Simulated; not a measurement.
# The (110) face of CsCl-type BaZn (8-atom slab): surface electronic structure, part 3 of 4

Wanted: the bands by layer, the work function or ionisation potential, and valence spectra of the (110) face of CsCl-type BaZn (8-atom slab).

DFT, PBEsol, plane-wave PAW, default files, scalar-relativistic (the session's first sound run).

So far, work function, upper face (eV): step 2 (relaxing the atoms) 2.64.

### 3. Layer-resolved bands, DOS and potential (continued)

How the area divides among the shells (%):

| shell | 21.2 eV | 40.8 eV | 1486.7 eV | 5414.7 eV | 5950 eV |
| --- | --- | --- | --- | --- | --- |
| Ba 5s | 0.0 | 0.7 | 12.3 | 26.5 | 27.7 |
| Ba 6s | 0.5 | 0.3 | 0.7 | 1.6 | 1.6 |
| Ba 5p | 0.0 | 32.0 | 37.4 | 58.5 | 58.4 |
| Zn 4s | 0.7 | 1.0 | 3.3 | 5.4 | 5.5 |
| Zn 3d | 66.9 | 63.3 | 44.7 | 7.0 | 6.0 |
| Ba 5d* | 29.9 | 2.5 | 1.2 | 0.7 | 0.6 |
| Zn 4p* | 1.8 | 0.1 | 0.3 | 0.2 | 0.2 |

Cross sections used, in Mb an electron:

| shell | 21.2 eV | 40.8 eV | 1486.7 eV | 5414.7 eV | 5950 eV |
| --- | --- | --- | --- | --- | --- |
| Ba 5s | - | 0.039 | 0.0014 | 1.3e-4 | 1.1e-4 |
| Ba 6s | 0.019 | 0.019 | 1.3e-4 | 1.2e-5 | 9.7e-6 |
| Ba 5p | - | 0.44 | 0.0014 | 9.2e-5 | 7.3e-5 |
| Zn 4s | 0.018 | 0.047 | 4.0e-4 | 2.8e-5 | 2.2e-5 |
| Zn 3d | 0.39 | 0.76 | 0.0011 | 8.0e-6 | 5.4e-6 |
| Ba 5d* | 2.4 | 0.35 | 4.6e-4 | 1.1e-5 | 8.2e-6 |
| Zn 4p* | 0.12 | 0.013 | 9.7e-5 | 2.9e-6 | 2.2e-6 |

Regions along c: top from 14.1 to 19.5 Å, middle from 10.0 to 12.7 Å. The middle region lies between layers and holds no atom.

States with weight above 0.08 nearest the zero at Y of the zone, within the window kept, -7.1 to 2.9 eV (levels that the program groups as degenerate share a row):

| E (eV) | weight, total | weight, top | weight, middle |
| --- | --- | --- | --- |
| -3.45 | 2.00 | 0.53 | 0.33 |
| -1.55 | 2.00 | 0.55 | 0.56 |
| -0.69 | 2.00 | 0.57 | 0.31 |
| 0.77 | 2.00 | 0.64 | 0.43 |
| 1.07 | 2.00 | 0.41 | 0.55 |
| 1.54 | 2.00 | 0.76 | 0.16 |
| 1.67 | 2.00 | 0.54 | 0.36 |
| 1.70 | 2.00 | 0.41 | 0.57 |
| 1.71 | 2.00 | 0.53 | 0.40 |
| 2.16 | 2.00 | 0.60 | 0.27 |

States with weight above 0.08 nearest the zero at S of the zone, within the window kept, -7.1 to 2.9 eV (levels that the program groups as degenerate share a row):

| E (eV) | weight, total | weight, top | weight, middle |
| --- | --- | --- | --- |
| -3.69 | 2.00 | 0.43 | 0.54 |
| -3.41 | 2.00 | 0.53 | 0.38 |
| -0.33 | 2.00 | 0.37 | 0.65 |
| 0.08 | 2.00 | 0.39 | 0.77 |
| 0.44 | 2.00 | 0.60 | 0.23 |
| 1.08 | 2.00 | 0.58 | 0.27 |
| 1.33 | 2.00 | 0.91 | 0.06 |
| 1.35 | 2.00 | 0.48 | 0.56 |
| 1.99 | 2.00 | 0.67 | 0.23 |
| 2.83 | 2.00 | 0.43 | 0.55 |

The largest force component on a free atom is 0.023 eV/Å, so the atoms are at rest for these settings too. At the Fermi level the DOS is 6.85 states/eV a cell.

### 4. With spin–orbit coupling

This step: DFT, PBEsol, plane-wave PAW, default files, with spin-orbit coupling.

Spin–orbit coupling splits and shifts levels of heavy atoms, so the bands are solved again with spinors.

input.yaml

```yaml
crystal:
  lattice:
    - [4.07851334, 0.0, 0.0]
    - [0.0, 5.7678888797, 0.0]
    - [0.0, 0.0, 22.6518333196]
  atoms:
    - { symbol: Ba, position: [1.0, 0.0, 0.6845816797] }
    - { symbol: Zn, position: [0.5, 0.5, 0.676183694] }
    - { symbol: Ba, position: [1.0, 0.5, 0.56365808] }
    - { symbol: Zn, position: [0.5, 0.0, 0.56365808] }
    - { symbol: Ba, position: [1.0, 0.0, 0.43634192] }
    - { symbol: Zn, position: [0.5, 0.5, 0.43634192] }
    - { symbol: Ba, position: [1.0, 0.5, 0.3154183203] }
    - { symbol: Zn, position: [0.5, 0.0, 0.323816306] }
kpoints:
  mp_grid: { grid: [10, 8, 1] }
  band_path:
    path:
      - [0.5, 0.0, 0.0]
      - [0.0, 0.0, 0.0]
      - [0.0, 0.5, 0.0]
      - [0.5, 0.5, 0.0]
      - [0.5, 0.0, 0.0]
    npoints: 15
scf:
  occupations: { method: fermi_dirac, width: 0.05 }
  n_extra_bands: 32
hamiltonian:
  xc: pbesol
  pseudopotentials: { kind: paw_fr }
output:
  forces: true
  write_potential: true
  volumetric_format: []
  fatbands: true
magnetization:
  noncollinear: true
  spin_orbit: true
```

Command:

```
$ dft run input.yaml --threads 4 --pin off --max-ram 12288MiB --backend cpu --events-out ev --progress --plain --runs-dir out
```

Numbers of over 12 decimals in the logs are rounded to 6 here.

The log of the run:

```text
[...]
non-collinear run that drives no moment, with spin-orbit: no starting moment large enough to seed its density (crystal.atoms[].spin), no starting occupations that ask for one, no magnetisation constraint and no magnetic field, so the semilocal B_xc is pinned to zero
Crystal: 8 atoms, lattice volume = 532.871 Å³
Basis set: ecut = 420 eV, 10413 PW (Γ), exchange–correlation on 60×80×320 points (8 copies of the dense FFT grid, shifted against one another)
Bands: 120, of which v1, the nominal top of the filled ones, is band 88 counted from 1 (87 counted from 0)
Symmetry: 8 space group operations + 8 with time reversal
[...]
k-points: 30 of 80
Projection manifold: j_resolved (fully-relativistic pseudo-atomic orbitals)
[...]
SCF iter   1: F=—  HF=-36594.683429 eV  |F-HF|=—  |Δ(HF+E_count)|=         —  Δρ=1.98e-2  dr2=1.51e1  dr2_m=0.00e0 (ungated)  ethr=3.10e-3  |M|=0.00e0 ∫|m|=0.00e0 μB  |m|>n=0.0e0 m-floor=0.0e0 τ_xc=0.0e0  β_m=1.00  ⟨swp⟩=11.9  Hψ=11509  notcnv=0  defer=232
[...]
spin=Noncollinear: LDOS preconditioning applied to the charge; magnetization (m_x, m_y, m_z) channels mix plain (no charge-response kernel on spin).
SCF iter   2: F=—  HF=-36594.247274 eV  |F-HF|=—  |Δ(HF+E_count)|=   4.36e-1  Δρ=3.16e-2  dr2=4.37e0  dr2_m=0.00e0 (ungated)  ethr=3.10e-3  |M|=0.00e0 ∫|m|=0.00e0 μB  |m|>n=0.0e0 m-floor=0.0e0 τ_xc=0.0e0  β_m=0.54  ⟨swp⟩=4.5  Hψ=3941  notcnv=0  defer=452
[...]
SCF iter  11: F=-36592.577173 eV  HF=-36592.577174 eV  |F-HF|=6.35e-8  |Δ(HF+E_count)|=   1.21e-7  Δρ=3.69e-6  dr2=5.79e-8  dr2_m=0.00e0 (ungated)  ethr=1.14e-10  |M|=0.00e0 ∫|m|=0.00e0 μB  |m|>n=0.0e0 m-floor=0.0e0 τ_xc=0.0e0  ⟨swp⟩=25.3  Hψ=16661  notcnv=0
SCF 1 converged in 11 iterations: F = -36592.577173 eV  dr2 = 5.79e-8
[...]
SCF converged after 11 iterations
Magnetization: |M| = 0.0000 μB,  M = (+0.0000, +0.0000, +0.0000) μB
Absolute magnetization: 0.0000 μB (∫|m|)
  site 0: m = (+0.0000, +0.0000, +0.0000) μB, |m| = 0.0000 μB  (R = 1.41 Å)
  site 1: m = (+0.0000, +0.0000, +0.0000) μB, |m| = 0.0000 μB  (R = 1.35 Å)
  site 2: m = (+0.0000, +0.0000, +0.0000) μB, |m| = 0.0000 μB  (R = 1.35 Å)
  site 3: m = (+0.0000, +0.0000, +0.0000) μB, |m| = 0.0000 μB  (R = 1.41 Å)
  site 4: m = (+0.0000, +0.0000, +0.0000) μB, |m| = 0.0000 μB  (R = 1.35 Å)
  site 5: m = (+0.0000, +0.0000, +0.0000) μB, |m| = 0.0000 μB  (R = 1.41 Å)
  site 6: m = (+0.0000, +0.0000, +0.0000) μB, |m| = 0.0000 μB  (R = 1.41 Å)
  site 7: m = (+0.0000, +0.0000, +0.0000) μB, |m| = 0.0000 μB  (R = 1.35 Å)
Free energy (F): -36592.577173 eV
[...]
Internal energy: -36592.520830 eV  (E = F + TS)
E sigma→0 (E₀):  -36592.549002 eV
Entropy (-TS):   -0.056343 eV (-7.043 meV/atom)
Fermi energy:    2.701514 eV
[...]
--- Forces (eV/Å), atoms counted from 1 ---
  atom   1  Ba     0.00000000     0.00000000     0.01883088
  atom   2  Zn     0.00000000     0.00000000     0.02147615
  atom   3  Ba     0.00000000     0.00000000    -0.22427292
  atom   4  Zn     0.00000000     0.00000000     0.08242022
  atom   5  Ba     0.00000000     0.00000000     0.22427292
  atom   6  Zn     0.00000000     0.00000000    -0.08242022
  atom   7  Ba     0.00000000     0.00000000    -0.01883088
  atom   8  Zn     0.00000000     0.00000000    -0.02147615
  max |Σ_I F_I| component: 6.94e-18 eV/Å
--- Band table (eV; the first three rows and the last of 30) ---
  k-point 0: bands = [... 84 lower, 2.9718, 2.9718, 3.0115, 3.0115, 3.0877, 3.0877, 3.1747, 3.1747, ... 28 higher]
  k-point 1: bands = [... 84 lower, 2.7217, 2.7217, 2.9754, 2.9754, 3.2980, 3.2980, 3.3322, 3.3322, ... 28 higher]
  k-point 2: bands = [... 84 lower, 2.2369, 2.2369, 2.8708, 2.8708, 3.2998, 3.2998, 3.5258, 3.5258, ... 28 higher]
  k-point 29: bands = [... 84 lower, 2.7755, 2.7755, 2.7755, 2.7755, 3.1340, 3.1340, 3.1340, 3.1340, ... 28 higher]
```

The job ended after 5 min (4 threads of Intel Xeon 6975P-C (Granite Rapids), shared host; peak memory 5.7 GiB; 20 min of CPU time).

Numbers from this step:

```
free energy               : -36592.5772 eV
energy at zero smearing   : -36592.5490 eV
smearing term TS          : 0.05634 eV
Fermi energy              : 2.702 eV
work function, upper face : 2.642 eV
work function, lower face : 2.642 eV
```

The electronic bands at the labelled points (eV, zero at the Fermi level; # counts the bands kept):

| point | #13 | #14 | #15 | #16 | #17 | #18 | #19 | #20 |
| --- | --- | --- | --- | --- | --- | --- | --- | --- |
| X | -1.06 | -1.06 | -0.86 | -0.86 | -0.77 | -0.77 | -0.57 | -0.57 |
| Γ | 0.27 | 0.27 | 0.31 | 0.31 | 0.39 | 0.39 | 0.47 | 0.47 |
| Y | -0.69 | -0.69 | -0.69 | -0.69 | 0.77 | 0.77 | 0.77 | 0.77 |
| S | 0.07 | 0.07 | 0.07 | 0.07 | 0.43 | 0.43 | 0.43 | 0.43 |
| X | -1.06 | -1.06 | -0.86 | -0.86 | -0.77 | -0.77 | -0.57 | -0.57 |

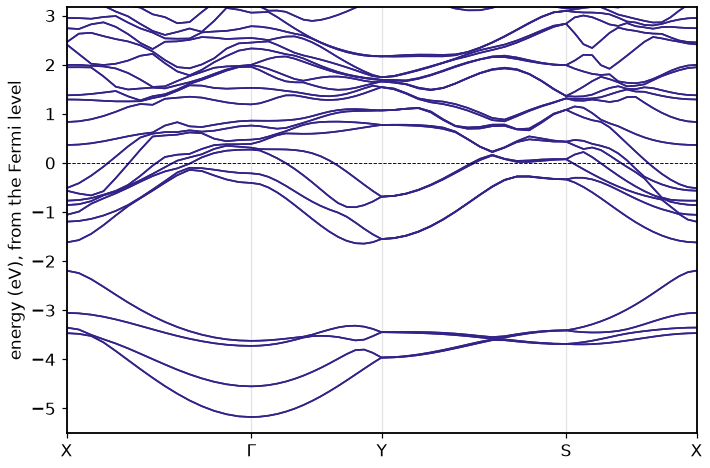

Electronic bands along the path.

Side by side:

| quantity | this run | base run | difference |
| --- | --- | --- | --- |
| work function, upper face (eV) | 2.6423 | 2.64 | 0.00230 |
| work function, lower face (eV) | 2.6423 | 2.64 | 0.00230 |

Of the bands kept, 10 cross the Fermi level on this path (spinor bands, one electron each).

### 5. Core holes

This step: DFT, PBEsol, plane-wave PAW, default files, scalar-relativistic.

System of this step: BaZn. The cell holds 16 atoms: 8 Ba and 8 Zn. Its edges and angles: a = 8.157 Å, b = 5.768 Å, c = 22.652 Å, α = 90.0°, β = 90.0°, γ = 90.0°. It derives from BaZn. How the cell was made: stoichiometric; both faces alike. Regions: L1, 4 atoms (2 Ba and 2 Zn); L2, 4 atoms (2 Ba and 2 Zn); L3, 4 atoms (2 Ba and 2 Zn); rest, 4 atoms (2 Ba and 2 Zn). Vacuum lies along c.

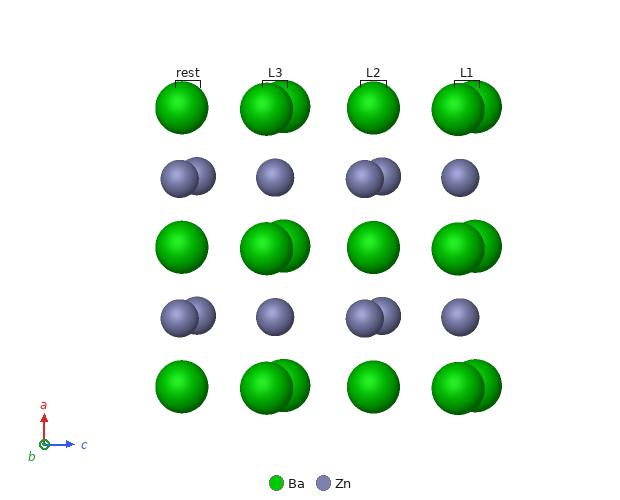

The cell of this step (barium green, zinc blue). Some periodic images of atoms are drawn too.

XPS shifts tell sites apart. Each chosen atom gets a core hole in a self-consistent pass of its own, in a cell repeated 2×1×1 to part the hole from its images.

input.yaml

```yaml
crystal:
  lattice:
    - [8.15702668, 0.0, 0.0]
    - [0.0, 5.7678888797, 0.0]
    - [0.0, 0.0, 22.6518333196]
  atoms:
    - { symbol: Ba, position: [0.5, 0.0, 0.6845816797] }
    - { symbol: Ba, position: [1.0, 0.0, 0.6845816797] }
    - { symbol: Zn, position: [0.25, 0.5, 0.676183694] }
    - { symbol: Zn, position: [0.75, 0.5, 0.676183694] }
    - { symbol: Ba, position: [0.5, 0.5, 0.56365808] }
    - { symbol: Ba, position: [1.0, 0.5, 0.56365808] }
    - { symbol: Zn, position: [0.25, 0.0, 0.56365808] }
    - { symbol: Zn, position: [0.75, 0.0, 0.56365808] }
    - { symbol: Ba, position: [0.5, 0.0, 0.43634192] }
    - { symbol: Ba, position: [1.0, 0.0, 0.43634192] }
    - { symbol: Zn, position: [0.25, 0.5, 0.43634192] }
    - { symbol: Zn, position: [0.75, 0.5, 0.43634192] }
    - { symbol: Ba, position: [0.5, 0.5, 0.3154183203] }
    - { symbol: Ba, position: [1.0, 0.5, 0.3154183203] }
    - { symbol: Zn, position: [0.25, 0.0, 0.323816306] }
    - { symbol: Zn, position: [0.75, 0.0, 0.323816306] }
kpoints:
  mp_grid: { grid: [6, 8, 1] }
scf:
  occupations: { method: fermi_dirac, width: 0.05 }
  n_extra_bands: 8
hamiltonian:
  xc: pbesol
  pseudopotentials: { kind: paw }
output:
  forces: true
  write_potential: true
  volumetric_format: []
  core_levels:
    shells: { Ba: "3d", Zn: "2p" }
    counted_from: fermi_level
    add_spin: false
```

The log of the run:

```text
[...]
Crystal: 16 atoms, lattice volume = 1065.742 Å³
Basis set: ecut = 420 eV, 20839 PW (Γ), exchange–correlation on 120×80×320 points (8 copies of the dense FFT grid, shifted against one another)
Bands: 96, of which v1, the nominal top of the filled ones, is band 88 counted from 1 (87 counted from 0)
Symmetry: 16 space group operations
[...]
k-points: 20 of 48
[...]
SCF iter   1: F=—  HF=-73147.296294 eV  |F-HF|=—  |Δ(HF+E_count)|=         —  Δρ=2.00e-3  dr2=1.12e-1  ethr=1.77e-3  ⟨swp⟩=13.6  Hψ=12388  notcnv=0
[...]
SCF iter  10: F=-73147.288367 eV  HF=-73147.288367 eV  |F-HF|=1.74e-8  |Δ(HF+E_count)|=   2.00e-8  Δρ=6.68e-7  dr2=1.43e-8  ethr=5.68e-11  ⟨swp⟩=14.2  Hψ=17061  notcnv=0
SCF 1 converged in 10 iterations: F = -73147.288367 eV  dr2 = 1.43e-8
[...]
── core hole 1/4: 3d of Ba 0 ──
── 3d of Ba 0: 779.872 eV over the cell without the hole, in 53 iterations ──
── core hole 2/4: 2p of Zn 2 ──
── 2p of Zn 2: 1024.735 eV over the cell without the hole, in 13 iterations ──
── core hole 3/4: 3d of Ba 4 ──
── 3d of Ba 4: 779.319 eV over the cell without the hole, in 51 iterations ──
── core hole 4/4: 2p of Zn 6 ──
── 2p of Zn 6: 1024.552 eV over the cell without the hole, in 13 iterations ──
SCF converged after 10 iterations
Free energy (F): -73147.288367 eV
[...]
Internal energy: -73147.160614 eV  (E = F + TS)
E sigma→0 (E₀):  -73147.224491 eV
Entropy (-TS):   -0.127753 eV (-7.985 meV/atom)
Fermi energy:    2.711320 eV
[...]
--- Forces (eV/Å), atoms counted from 1 ---
  atom   1  Ba     0.00000000     0.00000000     0.01502081
  atom   2  Ba     0.00000000    -0.00000000     0.01502081
  atom   3  Zn     0.00000000    -0.00000000     0.02504548
  atom   4  Zn     0.00000000    -0.00000000     0.02504548
  atom   5  Ba     0.00000000     0.00000000    -0.22239647
  atom   6  Ba     0.00000000     0.00000000    -0.22239647
  atom   7  Zn     0.00000000    -0.00000000     0.09669296
  atom   8  Zn     0.00000000     0.00000000     0.09669296
  atom   9  Ba     0.00000000     0.00000000     0.22239647
  atom  10  Ba     0.00000000     0.00000000     0.22239647
  atom  11  Zn     0.00000000     0.00000000    -0.09669296
  atom  12  Zn     0.00000000     0.00000000    -0.09669296
  atom  13  Ba     0.00000000     0.00000000    -0.01502081
  atom  14  Ba     0.00000000    -0.00000000    -0.01502081
  atom  15  Zn     0.00000000    -0.00000000    -0.02504548
  atom  16  Zn     0.00000000    -0.00000000    -0.02504548
  max |Σ_I F_I| component: 1.39e-17 eV/Å
--- Band table (eV; the first three rows and the last of 20) ---
  k-point 0: bands = [... 84 lower, 1.9337, 2.1373, 2.1862, 2.2915, 2.4889, 2.9784, 3.0185, 3.0655, ... 4 higher]
  k-point 1: bands = [... 84 lower, 1.9602, 2.0109, 2.2506, 2.2610, 2.4492, 2.7241, 2.9777, 3.1203, ... 4 higher]
  k-point 2: bands = [... 84 lower, 2.1188, 2.2382, 2.2719, 2.5716, 2.6679, 2.8733, 3.0175, 3.2999, ... 4 higher]
  k-point 19: bands = [... 84 lower, 2.7122, 2.7122, 2.7122, 2.7122, 3.1035, 3.1035, 3.1035, 3.1035, ... 4 higher]
--- Core levels from the Fermi level (as output.core_levels.counted_from types it; a hole's nearest image at 5.8 Å) ---
  the holes have no spin, as output.core_levels.add_spin types it
  atom         alike  shell      binding/eV   shift/eV difference/eV images/eV   SCF
  Ba 0             4     3d         779.872     +0.553       779.872         –    53
  Zn 2             4     2p        1024.735     +0.000      1024.735         –    13
  Ba 4             4     3d         779.319     +0.000       779.319         –    51
  Zn 6             4     2p        1024.552     -0.183      1024.552         –    13
  the dataset of Ba with a 3d hole: scattering error 0.002 eV; free atom: scalar-relativistic, large and small components
  the two lines of Ba's 3d: 3d3/2 +9.156 eV and 3d5/2 -6.104 eV off its levels, 2 : 3 in strength
  the dataset of Zn with a 2p hole: scattering error 0.008 eV; free atom: scalar-relativistic, large and small components
  the two lines of Zn's 2p: 2p1/2 +15.578 eV and 2p3/2 -7.789 eV off its levels, 1 : 2 in strength
  Ba 0 3d: insufficient_empty_bands
```

Wall time 8.3 min (4 threads); peak memory 3.9 GiB; 32 min of CPU time.

Numbers from this step:

| Quantity | Value |
| --- | --- |
| free energy | -73147.2884 eV |
| energy at zero smearing | -73147.2245 eV |
| smearing term TS | 0.1278 eV |
| Fermi energy | 2.711 eV |
| symmetry operations | 16 |
| work function, upper face | 2.634 eV |
| work function, lower face | 2.634 eV |

Each level is the free energy with the hole less that without it. The electron goes to the Fermi level, so the difference is a binding energy from E_F. The hole's nearest image is 5.8 Å away, and the holes carry no spin, so absolute levels are rough.

| atom | region | shell | level (eV) | shift (eV) | potential at nucleus, shift (V) | j lines (eV) | doubts |
| --- | --- | --- | --- | --- | --- | --- | --- |
| Ba1 | layer 1 | 3d | 779.87 | +0.55 | +0.65 | 789.03 / 773.77 | insufficient empty bands |
| Zn3 | layer 1 | 2p | 1024.74 | +0.18 | +0.14 | 1040.31 / 1016.95 | - |
| Ba5 | layer 2 | 3d | 779.32 | +0.00 | +0.00 | 788.48 / 773.21 | - |
| Zn7 | layer 2 | 2p | 1024.55 | +0.00 | +0.00 | 1040.13 / 1016.76 | - |

Levels of p, d and f shells are means over their two j lines, weighted by degeneracy; the splitting comes from the atom's own solve. Shifts count from the last listed atom of each element. A higher potential at the nucleus binds core electrons more tightly, so that column is a rough initial-state shift.

The Ba 3d5/2 lines of the listed atoms alone (other atoms of the cell aren't counted), as Gaussians 0.8 eV wide, no depth weighting. Table of intensity by Ba 3d5/2 level; read off at these points:

| Ba 3d5/2 level (eV) | intensity (%) |
| --- | --- |
| 771.75 | 0.00642 |
| 772.00 | 0.117 |
| 772.25 | 1.24 |
| 772.50 | 7.68 |
| 772.75 | 28.1 |
| 773.00 | 62.4 |
| 773.25 | 91.1 |
| 773.50 | 100.0 |
| 773.75 | 89.6 |
| 774.00 | 59.9 |
| 774.25 | 26.1 |
| 774.50 | 6.87 |
| 774.75 | 1.07 |
| 775.00 | 0.0966 |
| 775.25 | 0.00511 |

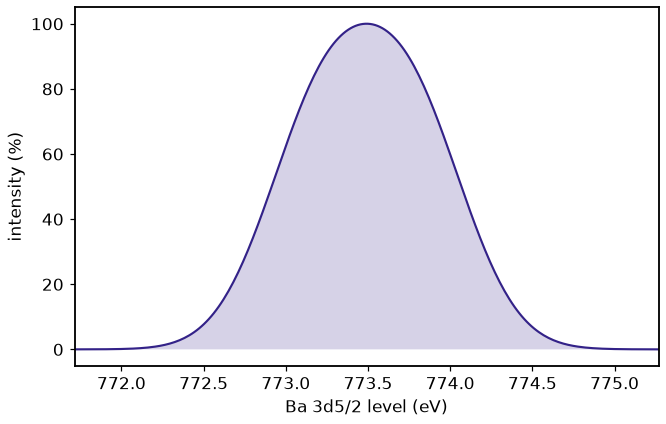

Intensity, plotted against Ba 3d5/2 level.

The Zn 2p3/2 lines of the listed atoms alone (other atoms of the cell aren't counted), as Gaussians 0.8 eV wide, no depth weighting. The intensity by Zn 2p3/2 level; read off at these points:

| Zn 2p3/2 level (eV) | intensity (%) |
| --- | --- |
| 1015.500 | 0.0578 |
| 1015.750 | 0.714 |
| 1016.000 | 5.24 |
| 1016.250 | 22.9 |
| 1016.500 | 60.3 |
| 1016.750 | 95.7 |
| 1016.861 | 100 |
| 1017.000 | 91.9 |
| 1017.250 | 53.3 |
| 1017.500 | 18.7 |
| 1017.750 | 3.92 |
| 1018.000 | 0.491 |
| 1018.250 | 0.0365 |

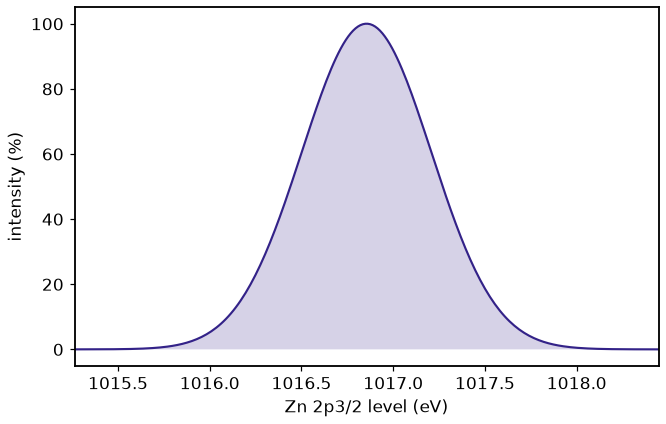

Intensity against Zn 2p3/2 level.

[end of part 3 of 4]

[Logs are printed without paths, hosts, clocks, repeated set-up lines and the standing remarks that a program may print on its own settings, such as how far it seeks lower states.]

[Hosts, paths, dates, database ids (printed as entryN), source tags and the programs' standing remarks are cut or masked in the printed files.]

[Maps of the electrostatic potential energy from the program leave out the sawtooth potential of an applied field or a dipole correction, so their vacuum need not be flat; work functions include it.]
